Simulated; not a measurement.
# Structure: MgPS₃ monolayer

MgPS₃ monolayer; a = 6.037 Å in the plane. The picture shows the structure after relaxing cell and atoms with PBEsol.

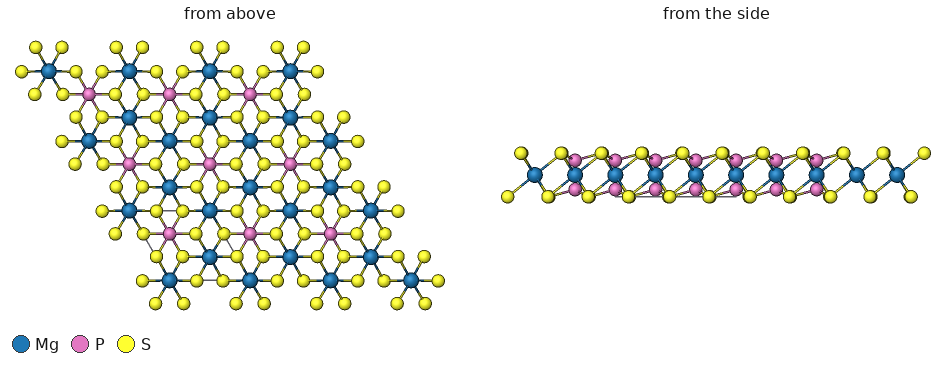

From bottom to top the planes hold S, P, Mg, P, S, and the layer measures 3.26 Å from the lowest to the highest nuclei. Each Mg has six S neighbours, 2.61 Å away, at the corners of an octahedron. Each P has three S and one P neighbours, 2.04–2.19 Å away, at the corners of a distorted tetrahedron. Seen from above, the upper and lower neighbours of Mg show at different places, turned by about 60°, which tells the octahedron from a prism.

The run (cell relaxation, PBEsol, MgPS3, 10 atoms, k-mesh 6×6×1, cutoff 420 eV) took 47 s on 4 threads of Arm Neoverse V2, shared host.
